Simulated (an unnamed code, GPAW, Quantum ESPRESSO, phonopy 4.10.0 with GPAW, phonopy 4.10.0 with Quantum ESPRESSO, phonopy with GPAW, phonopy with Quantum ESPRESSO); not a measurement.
**NaCl (Fm-3m): bases and programs for finite displacements**

Aim: the phonons of NaCl (Fm-3m) from the forces of several programs and bases.

Main program and level: Quantum ESPRESSO 7.5; DFT PBEsol, plane waves, GBRV ultrasoft pseudopotentials (first level).

The database entry behind the starting cell differs from later determinations by our own check (an axis about 0.4 % short against later determinations), so it need not match the best structure at ambient conditions.

## 1. The starting structure

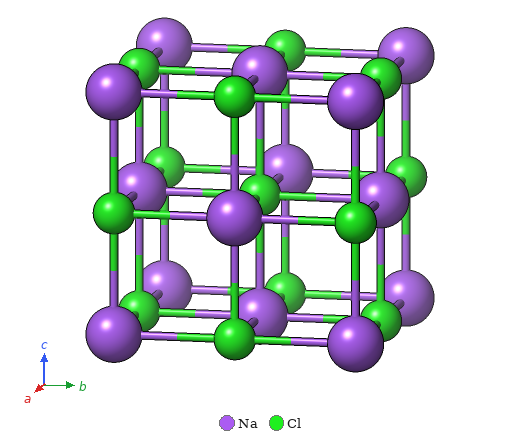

The starting structure, seen slightly off an axis (sodium purple, chlorine green). This picture shows the conventional cell, with its axes. Some periodic images of atoms are drawn too.

## 2. A probe with smearing

A cheap run with smearing and empty bands tells whether the crystal has a gap, which sets the smearing width and the k meshes later on.

This step: DFT PBEsol, scalar-relativistic, plane waves, PAW; PAW set soft_1 (unnamed code).

File input.yaml:

```yaml
crystal:
  lattice:
    - [-2.81, 0.0, 2.81]
    - [0.0, 2.81, 2.81]
    - [-2.81, 2.81, 0.0]
  atoms:
    - { symbol: Na, position: [0.0, 0.0, 0.0] }
    - { symbol: Cl, position: [0.5, 0.5, 0.5] }
kpoints:
  mp_grid: { grid: [6, 6, 6] }
hamiltonian:
  xc: pbesol
  pseudopotentials: { kind: paw, paw: { folder: soft_1 }, xc_functional: pbe }
scf:
  occupations: { method: gaussian, width: 0.1 }
output:
  forces: true
  stress: true
  eigenvalues: true
```

On the command line:

```console
dft run input.yaml --threads 4 --pin off --max-ram 9216MiB --backend cpu --events-out ev --progress --plain --runs-dir out
```

Numbers of over 12 decimals in the logs are rounded to 6 here.

The log of the run:

```text
Engine: dft, aarch64-unknown-linux-gnu
Pseudopotentials: kind: paw
Pseudopotential: Na, paw, valence charge 9, recommended cutoff 420 eV (normal), soft_1/Na.paw
Pseudopotential: Cl, paw, valence charge 7, recommended cutoff 420 eV (normal), soft_1/Cl.paw
Functional definition: PBEsol
  exchange = pbesol_x
  correlation = pbesol_c
Crystal: 2 atoms, lattice volume = 44.376 Å³
Basis set: ecut = 420 eV, 893 PW (Γ), exchange–correlation on 54×54×54 points (8 copies of the dense FFT grid, shifted against one another)
Bands: 12, of which v1, the nominal top of the filled ones, is band 8 counted from 1 (7 counted from 0)
Symmetry: 48 space group operations
Space group: Fm-3m (ITA 225), of the structure as read, at distance tolerance 3.5e-5 Å
k-points: 16 of 216
Non-local potential: Na, projectors of the file, l = 0: 3, l = 1: 2, l = 2: 1
Non-local potential: Cl, projectors of the file, l = 0: 2, l = 1: 2, l = 2: 1
[...]
E_ewald      = -939.485157
  E_core_change = 0.133126  (= ΣΔE_core)
  E_smearing   = -0.000000  (= −TS)
  E_closure    = 0.000000  (closes the sum)
  Σ components = -2540.287407   (vs F -2540.287407, Δ=0.00e0)
--- Forces (eV/Å), atoms counted from 1 ---
  atom   1  Na     0.00000000     0.00000000     0.00000000
  atom   2  Cl    -0.00000000    -0.00000000     0.00000000
  max |Σ_I F_I| component: 5.92e-30 eV/Å
--- Stress (GPa, compression-positive) ---
       -0.243259      -0.000000       0.000000
       -0.000000      -0.243259       0.000000
        0.000000      -0.000000      -0.243259
  P = ⅓ Tr σ = -0.2433 GPa (-2.433 kbar)
--- Band table (eV; the first three rows and the last of 16) ---
  k-point 0: bands = [... 4 lower, -11.5959, 1.0691, 1.0691, 1.0691, 6.0455, 11.9759, 11.9759, 11.9759]
  k-point 1: bands = [... 4 lower, -11.5115, 0.4404, 0.9970, 0.9970, 6.8743, 11.1932, 12.2617, 12.2617]
  k-point 2: bands = [... 4 lower, -11.3350, -0.5237, 0.8598, 0.8598, 7.9652, 11.0297, 12.0894, 12.0894]
  k-point 15: bands = [... 4 lower, -11.1797, -0.4278, 0.1193, 0.3261, 9.3751, 9.7572, 11.4225, 13.0130]
[key lines of the parts left out:]
SCF converged after 7 iterations
Free energy (F): -2540.287407 eV
Fermi energy:    3.558380 eV
```

Wall time 0.8 s (4 threads of Arm Neoverse V1, shared host); peak memory 0.24 GiB; 1.4 s of CPU time.

Numbers from this step:

| Item | Value |
| --- | --- |
| pressure | -0.2433 GPa |
| gap on the k-mesh | 4.976 eV |
| volume per atom | 22.19 Å³ |

A gap of 5.0 eV opens on this mesh, so the crystal is taken as an insulator; the start stands at -0.24 GPa.

## 3. The level's own cell, Quantum ESPRESSO PBEsol

A level has its own equilibrium cell, which is sought here; levels that aren't relaxed below take the first one's cell. Plane waves with GBRV ultrasoft potentials: the basis doesn't move with the atoms and converges with the cutoff.

This step: DFT PBEsol, plane waves, GBRV ultrasoft pseudopotentials (Quantum ESPRESSO 7.5).

File relax.py:

```python
import os
import numpy as np
from ase.io import read, write
from ase.calculators.espresso import Espresso, EspressoProfile
from ase.constraints import FixSymmetry
from ase.optimize import BFGS
from ase.filters import FrechetCellFilter

def calculator(label):
    return Espresso(profile=EspressoProfile(command='mpirun -n 4 pw.x -nk 4', pseudo_dir=os.path.abspath('pseudo')), directory=label,
                    pseudopotentials={'Na': 'Na.upf', 'Cl': 'Cl.upf'}, kpts=(6, 6, 6),
                    input_data=dict(ecutwfc=61.0, ecutrho=366.0, occupations='smearing', smearing='gaussian', degauss=0.002, conv_thr=1e-10,
                                    mixing_beta=0.7, electron_maxstep=200, tprnfor=True, tstress=True))

atoms = read('POSCAR')
atoms.set_constraint(FixSymmetry(atoms, symprec=1e-3))
atoms.calc = calculator('relax')
opt = BFGS(FrechetCellFilter(atoms), trajectory='relax.traj')
if not opt.run(fmax=0.002, steps=80):
    raise RuntimeError('relaxation not converged')
print('cell', atoms.cell.cellpar().round(4), 'volume per atom', round(atoms.get_volume() / len(atoms), 4))
```

File POSCAR:

```
Na Cl
 1.0000000000000000
    -2.8100000000000001    0.0000000000000000    2.8100000000000001
     0.0000000000000000    2.8100000000000001    2.8100000000000001
    -2.8100000000000001    2.8100000000000001    0.0000000000000000
 Na  Cl 
   1   1
Direct
 -0.0000000000000000  0.0000000000000000 -0.0000000000000000
  0.5000000000000000  0.5000000000000000  0.5000000000000000
```

On the command line:

```console
python relax.py
```

The log of the run:

```text
[clock times left out]
Step          Energy          fmax
BFGS:    0    -1750.140044        0.018844
BFGS:    1    -1750.140059        0.017452
BFGS:    2    -1750.140128        0.000507
cell [ 3.9667  3.9667  3.9667 60.     60.     60.    ] volume per atom 22.0671
```

Step by step:

```tsv
step	energy less that of the first step (eV)	volume (Å³)
1	0.0000	44.38
2	0.0000	44.36
3	-0.0001	44.13
```

```tsv
conventional cell, symmetrised	before	after	change
a (Å)	5.620	5.610	-0.2 %
b (Å)	5.620	5.610	-0.2 %
c (Å)	5.620	5.610	-0.2 %
volume (Å³/atom)	22.19	22.07	-0.5 %
```

The relaxed structure:

```
Na Cl
1.0
    -2.80489    0.00000    2.80489
     0.00000    2.80489    2.80489
    -2.80489    2.80489    0.00000
Na Cl
1 1
Direct
  0.00000 0.00000 0.00000
  0.50000 0.50000 0.50000
```

Numbers from this step:

```yaml
volume_per_atom: 22.07 Å³
```

The cutoff is raised for this step, since the stress converges more slowly than the forces and a low one would shrink the cell.

## 4. Displaced cells, Quantum ESPRESSO PBEsol (own cell)

Moving one atom of a 2×2×2 supercell by 0.01 Å and reading all forces gives a row of force constants; symmetry keeps the number of cells small.

File forces.py:

```python
import os
import numpy as np
from ase.io import read, write
from ase.calculators.espresso import Espresso, EspressoProfile
from glob import glob

def calculator(label):
    return Espresso(profile=EspressoProfile(command='mpirun -n 4 pw.x -nk 4', pseudo_dir=os.path.abspath('pseudo')), directory=label,
                    pseudopotentials={'Na': 'Na.upf', 'Cl': 'Cl.upf'}, kpts=(3, 3, 3),
                    input_data=dict(ecutwfc=45.0, ecutrho=270.0, occupations='smearing', smearing='gaussian', degauss=0.002, conv_thr=1e-10,
                                    mixing_beta=0.7, electron_maxstep=200, tprnfor=True, tstress=False))

forces = []
for name in sorted(glob('POSCAR-*')):
    atoms = read(name, format='vasp')
    atoms.calc = calculator(name.replace('POSCAR', 'disp'))
    forces.append(atoms.get_forces())
    print(name, 'energy', round(atoms.get_potential_energy(), 6), 'eV  largest force', round(float(abs(forces[-1]).max()), 5), 'eV/A', flush=True)
np.save('forces.npy', np.array(forces))
```

File POSCAR:

```
Na Cl
 1.0000000000000000
    -2.8048856999999989    0.0000000000000000    2.8048856999999976
     0.0000000000000000    2.8048856999999980    2.8048856999999998
    -2.8048856999999989    2.8048856999999963    0.0000000000000000
 Na  Cl 
   1   1
Direct
 -0.0000000000000000  0.0000000000000000  0.0000000000000000
  0.5000000000000000  0.5000000000000001  0.5000000000000000
```

File displace.py:

```python
import phonopy
from phonopy.interface.calculator import read_crystal_structure, write_supercells_with_displacements

cell, info = read_crystal_structure('POSCAR', interface_mode='vasp')
ph = phonopy.Phonopy(cell, supercell_matrix=[2, 2, 2], primitive_matrix='P')
ph.generate_displacements(distance=0.01)
write_supercells_with_displacements('vasp', ph.supercell, ph.supercells_with_displacements)
ph.save('phonopy_disp.yaml')
print(len(ph.supercells_with_displacements), 'displaced supercells of', len(ph.supercell), 'atoms')
```

On the command line:

```console
python displace.py
python forces.py
```

The log of the run:

```text
POSCAR-001 energy -14001.094981 eV  largest force 0.01464 eV/A
POSCAR-002 energy -14001.094966 eV  largest force 0.01686 eV/A
```

The largest force components lie between 0.015 and 0.017 eV/Å. The forces are taken at 45 Ry, well under the cutoff of the relaxation, so they carry a larger basis error.

## 5. From forces to phonons, Quantum ESPRESSO PBEsol (own cell)

Forces over shifts give the constants, symmetry fills in the rest, and the drift of the forces is removed so that the acoustic modes vanish at Γ. Only wavevectors that fit the supercell are exact.

File phonons.py:

```python
import numpy as np
import phonopy

ph = phonopy.load('phonopy_disp.yaml', produce_fc=False, is_nac=False)
f = np.load('forces.npy')
ph.forces = f - f.mean(axis=1, keepdims=True)
ph.produce_force_constants()
ph.symmetrize_force_constants()
ph.run_mesh([2, 2, 2], is_gamma_center=True)
for q, w, x in zip(ph.mesh.qpoints, ph.mesh.weights, ph.mesh.frequencies):
    print('q', np.round(q, 4), 'weight', w, 'THz', np.round(x, 3))
ph.run_mesh([15, 15, 15], is_gamma_center=True)
ph.run_thermal_properties(temperatures=[100, 300], cutoff_frequency=0.05)
for t, F, S, C in zip(*ph.thermal_properties.thermal_properties):
    print(f'T {t:.0f} K  F {F:.3f} kJ/mol  S {S:.3f} J/K/mol  Cv {C:.3f} J/K/mol')
```

On the command line:

```console
python phonons.py
```

The log of the run:

```text
q [0. 0. 0.] weight 1 THz [-0.     0.     0.     5.003  5.003  5.003]
q [-0.5  0.   0. ] weight 4 THz [3.458 3.458 4.108 4.108 5.131 6.487]
q [-0.5 -0.5  0. ] weight 3 THz [2.423 2.423 4.056 5.253 5.253 5.572]
T 100 K  F 4.174 kJ/mol  S 25.073 J/K/mol  Cv 35.534 J/K/mol
T 300 K  F -6.259 kJ/mol  S 72.766 J/K/mol  Cv 47.895 J/K/mol
```

Numbers from this step:

```yaml
share_of_modes_beyond_3i_cm_minus1_on_the_dense_interpolated_mesh: 0
mean_frequency: 140.9 cm⁻¹
debye_temperature_second_moment: 272 K
logarithmic_mean_frequency: 134.5 cm⁻¹
lowest_frequency_on_the_path: 0 cm⁻¹
highest_optical_zone_centre_mode_no_lo_to_term: 166.9 cm⁻¹
lowest_optical_zone_centre_mode: 166.9 cm⁻¹
lowest_mode_on_the_q_mesh_acoustic_ones_at_the_zone_centre_apart: 80.82 cm⁻¹
zero_point_energy_per_atom: 26.21 meV
heat_capacity_at_300_k: 23.95 J/(mol atoms K)
vibrational_entropy_at_300_k: 36.40 J/(mol atoms K)
```

No LO-TO term; unit eigenvectors of the mass-weighted matrix. Modes at Γ, with each element's share of the kinetic energy:

```tsv
mode	frequency (cm⁻¹)	symmetry	Na %	Cl %
1	0.0	T1u	39	61
2	0.0	T1u	39	61
3	0.0	T1u	39	61
4	166.9	T1u	61	39
5	166.9	T1u	61	39
6	166.9	T1u	61	39
```

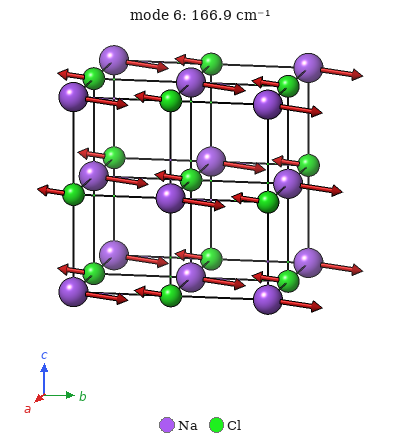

Displacement patterns of mode 6 at Γ; arrows are exaggerated. Some periodic images of atoms are drawn too.

Frequencies (cm⁻¹) at each irreducible wavevector; negative means imaginary. Frequencies by wavevector:

```tsv
q (fractions)	star	mode 1	mode 2	mode 3	mode 4	mode 5	mode 6
0 0 0	1	0	0	0	166.9	166.9	166.9
-0.5 0 0	4	115.3	115.3	137	137	171.2	216.4
-0.5 -0.5 0	3	80.82	80.82	135.3	175.2	175.2	185.9
```

Phonopy, no LO-TO term. Phonon branches along the path, in cm⁻¹:

```tsv
point	branch 1	branch 2	branch 3	branch 4	branch 5	branch 6
Γ	0	0	0	167	167	167
X	81	81	135	175	175	186
U	95	126	127	159	182	187
jump to K	95	126	127	159	182	187
Γ	0	0	0	167	167	167
L	115	115	137	137	171	216
W	117	117	132	150	185	185
X	81	81	135	175	175	186
```

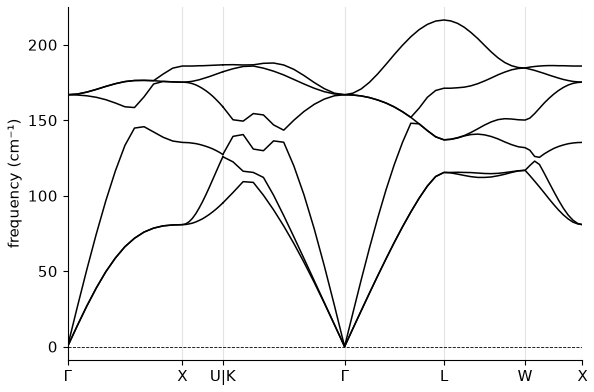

Phonon branches along the path.

The phonon density of states has structure finer than the step of the table below, so its rows give means over 20 cm⁻¹, whole bins alone (the curve runs from -10 to 232 cm⁻¹). Peaks (cm⁻¹: height): Cl 116.6: 0.0411, 133.4: 0.0315, 154.7: 0.0288, 176.1: 0.0330; Na 134.9: 0.0345, 153.2: 0.0298, 183.7: 0.0491.

Phonopy on the run's constants, 17x17x17 mesh, Gaussian sigma 2.0 cm-1. Table of phonon density of states by wavenumber; means over each step; values in 1/cm⁻¹/cell:

```tsv
wavenumber (cm⁻¹)	Cl	Na
0	1.8e-5	1.2e-5
20	4.0e-4	2.5e-4
40	0.00177	0.00109
60	0.00494	0.00290
80	0.0147	0.00880
100	0.0256	0.0132
120	0.0279	0.0124
140	0.0225	0.0236
160	0.0230	0.0248
180	0.0263	0.0426
200	0.00268	0.0184
220	5.9e-5	0.00199
```

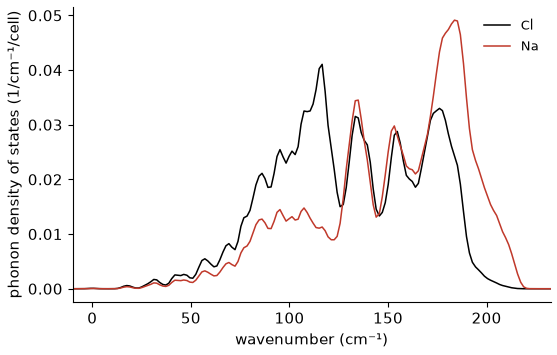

Phonon density of states against wavenumber.

Harmonic thermodynamic functions per atom, summed by phonopy over a mesh off the zone centre; melting is ignored. Thermodynamic functions:

```tsv
T (K)	F_vib (meV/atom)	S (J/mol-atom/K)	C_V (J/mol-atom/K)
0	26.21	0	0
50	25.74	3.412	8.204
100	21.62	12.55	17.77
200	0.62	26.89	22.79
300	-32.47	36.4	23.95
400	-73.96	43.36	24.38
500	-121.8	48.82	24.58
600	-174.8	53.31	24.69
700	-232.1	57.12	24.76
800	-293.1	60.43	24.8
900	-357.2	63.35	24.83
1000	-424.3	65.97	24.85
```

The lowest mode on the 2×2×2 mesh, acoustic ones at Γ apart, lies at 81 cm⁻¹.

## 6. Forces on displaced supercells, GPAW LDA

A uniform real-space grid takes the place of plane waves; its spacing sets the accuracy.

This step: DFT LDA, scalar-relativistic, real-space grid, GPAW PAW setups (GPAW 26.7.0).

File forces.py:

```python
import os
import numpy as np
from ase.io import read, write
from gpaw import GPAW, FermiDirac
from glob import glob
from ase.parallel import parprint, world

def calculator(label):
    return GPAW(mode='fd', h=0.14, xc='LDA', kpts={'size': (3, 3, 3), 'gamma': True}, occupations=FermiDirac(0.01),
                convergence={'forces': 1e-4, 'density': 1e-6}, maxiter=200, txt=label + '.txt')

forces = []
for name in sorted(glob('POSCAR-*')):
    atoms = read(name, format='vasp')
    atoms.calc = calculator(name.replace('POSCAR', 'disp'))
    forces.append(atoms.get_forces())
    parprint(name, 'energy', round(atoms.get_potential_energy(), 6), 'eV  largest force', round(float(abs(forces[-1]).max()), 5), 'eV/A', flush=True)
if world.rank == 0:
    np.save('forces.npy', np.array(forces))
```

POSCAR is that of step 4.

displace.py is that of step 4.

On the command line:

```console
python displace.py
mpirun -n 4 gpaw python forces.py
```

The log of the run:

```text
POSCAR-001 energy -58.974942 eV  largest force 0.01301 eV/A
POSCAR-002 energy -58.974846 eV  largest force 0.02341 eV/A
```

Hardware: 4 MPI ranks.

Numbers from this step:

```
net force left over, by displaced cell : 1.80e-4, 0.00837 eV/Å
```

The largest force components lie between 0.013 and 0.023 eV/Å. The forces don't sum to zero: up to 0.0084 eV/Å is left over, a ripple of the grid that the frequencies inherit.

## 7. From forces to phonons, GPAW LDA

phonons.py is that of step 5.

On the command line:

```console
python phonons.py
```

The log of the run:

```text
q [0. 0. 0.] weight 1 THz [-0.     0.     0.     5.167  5.167  5.167]
q [-0.5  0.   0. ] weight 4 THz [3.811 3.811 4.311 4.311 5.675 6.284]
q [-0.5 -0.5  0. ] weight 3 THz [3.091 3.091 4.351 5.282 5.282 5.642]
T 100 K  F 4.610 kJ/mol  S 22.254 J/K/mol  Cv 34.305 J/K/mol
T 300 K  F -5.166 kJ/mol  S 69.313 J/K/mol  Cv 47.712 J/K/mol
```

Numbers from this step:

```yaml
mean_frequency: 149.1 cm⁻¹
debye_temperature_second_moment: 284 K
logarithmic_mean_frequency: 144.4 cm⁻¹
highest_optical_zone_centre_mode_no_lo_to_term: 172.3 cm⁻¹
lowest_optical_zone_centre_mode: 172.3 cm⁻¹
lowest_mode_on_the_q_mesh_acoustic_ones_at_the_zone_centre_apart: 103.1 cm⁻¹
zero_point_energy_per_atom: 27.72 meV
heat_capacity_at_300_k: 23.86 J/(mol atoms K)
vibrational_entropy_at_300_k: 34.67 J/(mol atoms K)
```

No LO-TO term; unit eigenvectors of the mass-weighted matrix. The modes at Γ (shares of kinetic energy by element, %):

```tsv
mode	frequency (cm⁻¹)	symmetry	Na %	Cl %
1	0.0	T1u	39	61
2	0.0	T1u	39	61
3	0.0	T1u	39	61
4	172.3	T1u	61	39
5	172.3	T1u	61	39
6	172.3	T1u	61	39
```

Frequencies (cm⁻¹) at each irreducible wavevector; negative means imaginary. Frequencies by wavevector:

```tsv
q (fractions)	star	mode 1	mode 2	mode 3	mode 4	mode 5	mode 6
0 0 0	1	0	0	0	172.3	172.3	172.3
-0.5 0 0	4	127.1	127.1	143.8	143.8	189.3	209.6
-0.5 -0.5 0	3	103.1	103.1	145.1	176.2	176.2	188.2
```

[end of part 1 of 2]

[Host names and launcher messages were left out of these logs when they were recorded.]

[Logs are printed without paths, hosts, clocks, repeated set-up lines and the standing remarks that a program may print on its own settings, such as how far it seeks lower states.]

[Hosts, paths, dates, database ids (printed as entryN), source tags and the programs' standing remarks are cut or masked in the printed files.]
